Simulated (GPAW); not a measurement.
Consider CdO (Monteponite, Fm-3m).

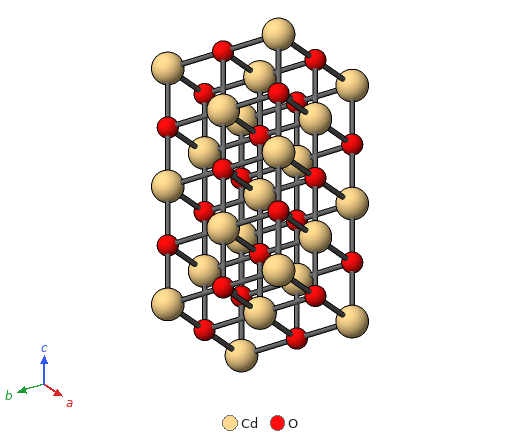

The structure (cadmium orange, oxygen red). 1×1×2 conventional cells are drawn. Some periodic images of atoms are drawn too.

```cif
data_structure
_symmetry_space_group_name_H-M 'P 1'
_symmetry_Int_Tables_number 1
_cell_length_a 3.3227
_cell_length_b 3.3227
_cell_length_c 3.3227
_cell_angle_alpha 60.000
_cell_angle_beta 60.000
_cell_angle_gamma 60.000
_cell_volume 25.94
loop_
_atom_site_label
_atom_site_type_symbol
_atom_site_fract_x
_atom_site_fract_y
_atom_site_fract_z
_atom_site_occupancy
Cd1 Cd 0.00000 0.00000 0.00000 1
O2 O 0.50000 0.50000 0.50000 1
```

Absorber: atom 2, with 6 Cd at 2.35 Å (octahedral, site symmetry m-3m). Method: GPAW, revPBE, excited-electron core hole (neutral cell), 16-atom cell with 6.6 Å between holes, 6×6×6 k points, dipole transitions, Gaussian full width 0.9 eV up to 4 eV, rising linearly to 3.5 eV at 25 eV.

Question: Where do the maxima of the O K edge fall?

Main maxima up to 24 eV above the zero (height): 2.2 eV (2.55), 4.6 eV (2.46), 6.1 eV (1.85), 10.1 eV (1.04) and 22.3 eV (2.27). A K edge sees empty p states on the absorber. The total-energy difference is 537.96 eV. One term is added: -8.91 eV, since the hole is spin-paired here and a spin-polarised one costs that much less in the free atom (computed apart). The photon energy is then 529.05 eV. The functional leaves an error of a few eV in such absolute values.

The O K spectrum (energy from the lowest empty level; intensity scaled to a mean of 1 over the first 20 eV):

| E (eV) | intensity |
| --- | --- |
| -2.0 | 0.00 |
| -0.5 | 0.07 |
| 1.0 | 1.15 |
| 2.5 | 2.27 |
| 4.0 | 1.94 |
| 5.5 | 1.79 |
| 7.0 | 1.42 |
| 8.5 | 0.57 |
| 10.0 | 1.04 |
| 11.5 | 0.51 |
| 13.0 | 0.32 |
| 14.5 | 0.30 |
| 16.0 | 0.30 |
| 17.5 | 0.48 |
| 19.0 | 0.82 |
| 20.5 | 1.54 |
| 22.0 | 2.24 |
| 23.5 | 1.95 |
| 25.0 | 1.16 |
| 26.5 | 0.67 |
| 28.0 | 0.53 |
| 29.5 | 0.79 |
| 31.0 | 1.16 |

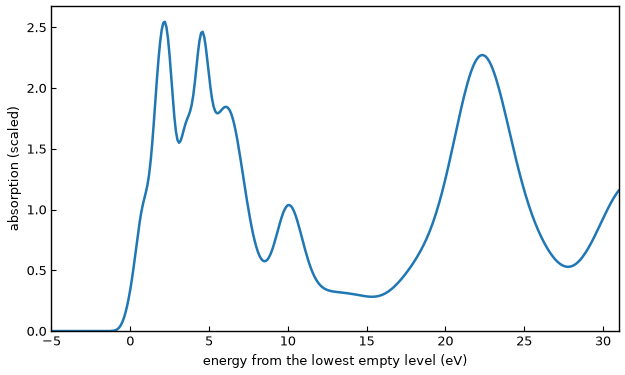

The O K edge.

The unit cell's mesh shows no gap over 0.35 eV. That is right for a metallic compound; for a small-gap or correlated insulator it would be the fault of the functional or of the assumed magnetic order, and the hole would be screened too well. Lifetime broadening is put in by hand, and intensities beyond about 20 eV depend on it and on the partial waves. The structure is a published determination, not relaxed.

What the underlying runs cost (GPAW, revPBE, CdO, cutoff 500 eV), all on 4 MPI ranks of Arm Neoverse V2, shared host:

| run | atoms | k-mesh | spectrum's k-mesh | empty bands | core hole | wall time |
| --- | --- | --- | --- | --- | --- | --- |
| SCF | 2 | 9×9×9 | – | – | – | 3.8 s |
| core-level spectrum | 16 | 5×5×5 | 6×6×6 | 126 | XCH | 3 min |

[Banner, clock and machine lines of the logs are left out without a mark of their own.]

[Logs are printed without paths, hosts, clocks, repeated set-up lines and the standing remarks that a program may print on its own settings, such as how far it seeks lower states.]

[Hosts, paths, dates, database ids (printed as entryN), source tags and the programs' standing remarks are cut or masked in the printed files.]

[Lists of maxima count a maximum above −3 eV only where it reaches 4 % of the highest in the window and stands out from its surroundings by 2 % of it (1.5 % where it reaches 55 %); shoulders and weaker maxima are passed over, and of the rest the first, up to two pre-edge ones and the few strongest are named.]
